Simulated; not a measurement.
## Two runs on Ca

System: Ca (Im-3m, 1 atom in the cell).
Method of run A: DFT PBEsol, scalar-relativistic, plane waves, PAW, no spin polarisation.

The structure derives from an entry of the Crystallography Open Database. Text and figures count atoms from 1; the logs count them from 0 in places.

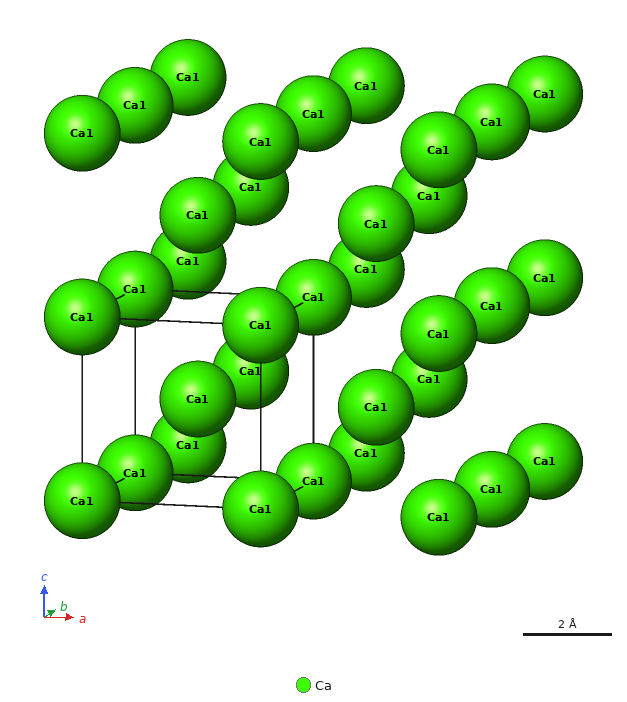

Figure 1. The structure as given in the input (spheres-only view of the cell 2 times as large as that of the calculation, set on its symmetry axes, repeated 2 × 2 × 2, seen slightly off an axis; atoms are numbered from 1 in the order of the input). An atom can appear more than once, as a periodic image.

## Input file, run A
```yaml
crystal:
  lattice:
    - [-2.128, 2.128, 2.128]
    - [2.128, -2.128, 2.128]
    - [2.128, 2.128, -2.128]
  atoms:
    - { symbol: Ca, position: [0.0, 0.0, 0.0] }
basis:
  ecutwfc: 420
kpoints:
  mp_grid: { grid: [16, 16, 16] }
hamiltonian:
  xc: pbesol
scf:
  occupations: { method: gaussian, width: 0.15 }
output:
  forces: true
  stress: true
  eigenvalues: true
```

Launched with:
```bash
dft run input.yaml --threads 1 --pin off --max-ram 2560MiB --backend cpu --events-out ev --progress --plain --runs-dir out
```

Hardware: 1 thread of Arm Neoverse V1, 24 GiB of memory available, shared host.

## Output, shortened to warnings, some set-up lines, iterations and results (run A)
```
Basis set: ecut = 420 eV, 767 PW (Γ), exchange–correlation on 50×50×50 points (8 copies of the dense FFT grid, shifted against one another)
Symmetry: 48 space group operations
k-points: 145 of 4096
Initial density: superposition of atomic densities (neutral atoms: chi_scale 0, normalization atom), corrected by the library's trained network
[...]
SCF iter   1: F=—  HF=-1793.720908 eV  |F-HF|=—  |Δ(HF+E_count)|=         —  Δρ=2.31e-3  dr2=1.42e-3  ethr=1.77e-3  ⟨swp⟩=5.9  Hψ=10615  notcnv=0
SCF iter   2: F=—  HF=-1793.720447 eV  |F-HF|=—  |Δ(HF+E_count)|=   4.61e-4  Δρ=1.08e-3  dr2=2.94e-4  ethr=1.42e-5  ⟨swp⟩=2.2  Hψ=3126  notcnv=0
SCF iter   3: F=—  HF=-1793.720402 eV  |F-HF|=—  |Δ(HF+E_count)|=   4.46e-5  Δρ=1.90e-4  dr2=6.11e-6  ethr=2.94e-6  ⟨swp⟩=2.6  Hψ=2215  notcnv=0
SCF iter   4: F=—  HF=-1793.720404 eV  |F-HF|=—  |Δ(HF+E_count)|=   2.10e-6  Δρ=1.88e-5  dr2=5.77e-8  ethr=6.11e-8  ⟨swp⟩=2.3  Hψ=1949  notcnv=0
SCF iter   5: F=-1793.720404 eV  HF=-1793.720404 eV  |F-HF|=3.53e-9  |Δ(HF+E_count)|=   3.71e-8  Δρ=3.27e-6  dr2=2.42e-9  ethr=5.77e-10  ⟨swp⟩=2.2  Hψ=2076  notcnv=0
SCF iter   6: F=-1793.720404 eV  HF=-1793.720404 eV  |F-HF|=3.87e-11  |Δ(HF+E_count)|=   3.70e-9  Δρ=5.65e-7  dr2=8.73e-11  ethr=2.42e-11  ⟨swp⟩=1.7  Hψ=3999  notcnv=0
SCF 1 converged in 6 iterations: F = -1793.720404 eV  dr2 = 8.73e-11
SCF converged after 6 iterations
Free energy (F): -1793.720404 eV
Harris-Foulkes:  -1793.720404 eV  (|F-HF|=3.87e-11)
Internal energy: -1793.703739 eV  (E = F + TS)
E sigma→0 (E₀):  -1793.712072 eV
Entropy (-TS):   -0.016666 eV (-16.666 meV/atom)
Fermi energy:    5.582280 eV
--- Per-component energies (eV) ---
  E_band       = -166.735820
  E_kinetic    = 276.173575
  E_local      = -821.455802  (includes V_loc(G=0)·N_el)
  E_nonlocal   = 64.823748
  E_hartree    = 273.591293
  E_xc         = -134.552918
  E_vxc        = -168.610238  (∫ρ·V_xc dr)
  E_paw        = -836.757786  (= ΣΔE_a)
  E_vpaw       = -64.849646  (= ΣTr[D̂ρ^β])
  E_aug_tail   = -0.000006  (compensation charges beyond the density's cutoff)
  E_ewald      = -615.644637
  E_core_change = 0.118794  (= ΣΔE_core)
  E_smearing   = -0.016666  (= −TS)
  E_closure    = -0.000000  (closes the sum)
  Σ components = -1793.720404   (vs F -1793.720404, Δ=0.00e0)
--- Forces (eV/Å), atoms counted from 1 ---
  atom   1  Ca     0.00000000    -0.00000000    -0.00000000
  max |Σ_I F_I| component: 1.15e-31 eV/Å
--- Stress (GPa, compression-positive) ---
        0.854610      -0.000000       0.000000
       -0.000000       0.854610       0.000000
       -0.000000       0.000000       0.854610
  P = ⅓ Tr σ = 0.8546 GPa (8.546 kbar)
```

For run B the input was changed thus:
```diff
-    - [-2.128, 2.128, 2.128]
-    - [2.128, -2.128, 2.128]
-    - [2.128, 2.128, -2.128]
+    - [-2.352, 2.352, 2.24]
+    - [2.352, -2.352, 2.24]
+    - [2.352, 2.352, -2.24]
```

Predict how the results change.

With the same functional and potentials, run B lies 78.9 meV per atom higher. The pressure goes from 0.85 to −2.56 GPa. The volume per atom goes from 38.55 to 49.57 Å³. The number of SCF iterations is the same. The irreducible k-points go from 145 to 349. The plane waves at Γ go from 767 to 951. On the same kind of shared host run B took about 2.7 times as long.

## Output, shortened to warnings, some set-up lines, iterations and results (run B)
```
Basis set: ecut = 420 eV, 951 PW (Γ), exchange–correlation on 54×54×54 points (8 copies of the dense FFT grid, shifted against one another)
Symmetry: 16 space group operations
k-points: 349 of 4096
Initial density: superposition of atomic densities (neutral atoms: chi_scale 0, normalization atom), corrected by the library's trained network
[...]
SCF iter   1: F=—  HF=-1793.642469 eV  |F-HF|=—  |Δ(HF+E_count)|=         —  Δρ=2.12e-3  dr2=2.57e-3  ethr=1.77e-3  ⟨swp⟩=5.5  Hψ=24810  notcnv=0
SCF iter   2: F=—  HF=-1793.641781 eV  |F-HF|=—  |Δ(HF+E_count)|=   6.87e-4  Δρ=9.70e-4  dr2=6.03e-4  ethr=2.57e-5  ⟨swp⟩=2.0  Hψ=7189  notcnv=0
SCF iter   3: F=—  HF=-1793.641524 eV  |F-HF|=—  |Δ(HF+E_count)|=   2.58e-4  Δρ=2.28e-4  dr2=3.68e-5  ethr=6.03e-6  ⟨swp⟩=2.8  Hψ=5068  notcnv=0
SCF iter   4: F=—  HF=-1793.641509 eV  |F-HF|=—  |Δ(HF+E_count)|=   1.50e-5  Δρ=4.33e-5  dr2=7.49e-7  ethr=3.68e-7  ⟨swp⟩=2.3  Hψ=4130  notcnv=0
SCF iter   5: F=—  HF=-1793.641509 eV  |F-HF|=—  |Δ(HF+E_count)|=   1.62e-7  Δρ=1.06e-5  dr2=1.08e-7  ethr=7.49e-9  ⟨swp⟩=2.4  Hψ=4570  notcnv=0
SCF iter   6: F=-1793.641509 eV  HF=-1793.641509 eV  |F-HF|=5.34e-10  |Δ(HF+E_count)|=   1.03e-8  Δρ=1.31e-6  dr2=5.88e-10  ethr=1.00e-9  ⟨swp⟩=4.7  Hψ=15610  notcnv=0
SCF 1 converged in 6 iterations: F = -1793.641509 eV  dr2 = 5.88e-10
SCF converged after 6 iterations
Free energy (F): -1793.641509 eV
Harris-Foulkes:  -1793.641509 eV  (|F-HF|=5.34e-10)
Internal energy: -1793.624315 eV  (E = F + TS)
E sigma→0 (E₀):  -1793.632912 eV
Entropy (-TS):   -0.017194 eV (-17.194 meV/atom)
Fermi energy:    3.884920 eV
--- Per-component energies (eV) ---
  E_band       = -188.312241
  E_kinetic    = 273.649794
  E_local      = -896.718797  (includes V_loc(G=0)·N_el)
  E_nonlocal   = 64.454388
  E_hartree    = 301.074157
  E_xc         = -133.467619
  E_vxc        = -167.150176  (∫ρ·V_xc dr)
  E_paw        = -836.621499  (= ΣΔE_a)
  E_vpaw       = -64.696072  (= ΣTr[D̂ρ^β])
  E_aug_tail   = -0.000006  (compensation charges beyond the density's cutoff)
  E_ewald      = -566.113527
  E_core_change = 0.118794  (= ΣΔE_core)
  E_smearing   = -0.017194  (= −TS)
  E_closure    = -0.000000  (closes the sum)
  Σ components = -1793.641509   (vs F -1793.641509, Δ=0.00e0)
--- Forces (eV/Å), atoms counted from 1 ---
  atom   1  Ca     0.00000000     0.00000000     0.00000000
  max |Σ_I F_I| component: 3.94e-31 eV/Å
--- Stress (GPa, compression-positive) ---
       -2.576294       0.000000      -0.000000
        0.000000      -2.576294      -0.000000
        0.000000       0.000000      -2.536167
  P = ⅓ Tr σ = -2.5629 GPa (-25.629 kbar)
```

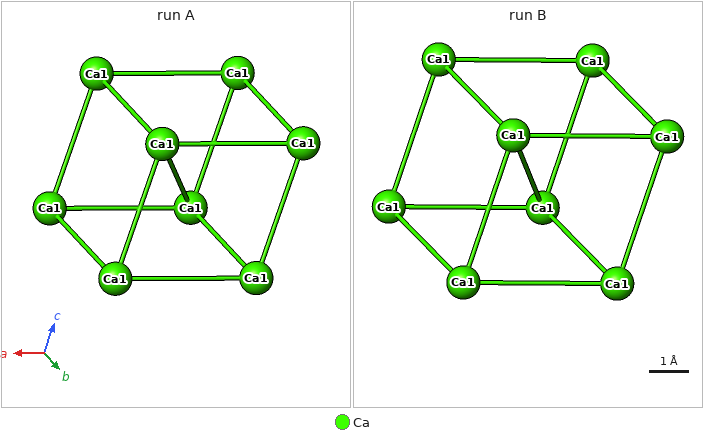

Figure 2. The two input geometries at one scale (ball-and-stick view of the cell of the calculation, seen at an oblique angle). No atom moves by more than 0.005 Å relative to the cell. Cell: a = b = c 3.686 → 4.010 Å (+8.8 %), α 109.5° → 108.2°, β 109.5° → 108.2°, γ 109.5° → 112.1°. Volume +28.6 %. Among the contacts that change: Ca1–Ca1 3.686 → 4.010 Å.

## The two runs side by side

```tsv
quantity	run A	run B
outcome	converged	converged
free energy per atom (eV)	−1793.7204	−1793.6415
energy per atom, smearing taken to zero (eV)	−1793.7121	−1793.6329
gap on the mesh (eV)	0.00	0.00
pressure (GPa)	0.85	−2.56
volume per atom (Å³)	38.55	49.57
largest force (eV/Å)	0.000	0.000
SCF iterations	6	6
irreducible k-points	145	349
plane waves at Γ	767	951
wall time (shared host)	3 s	8.1 s
```
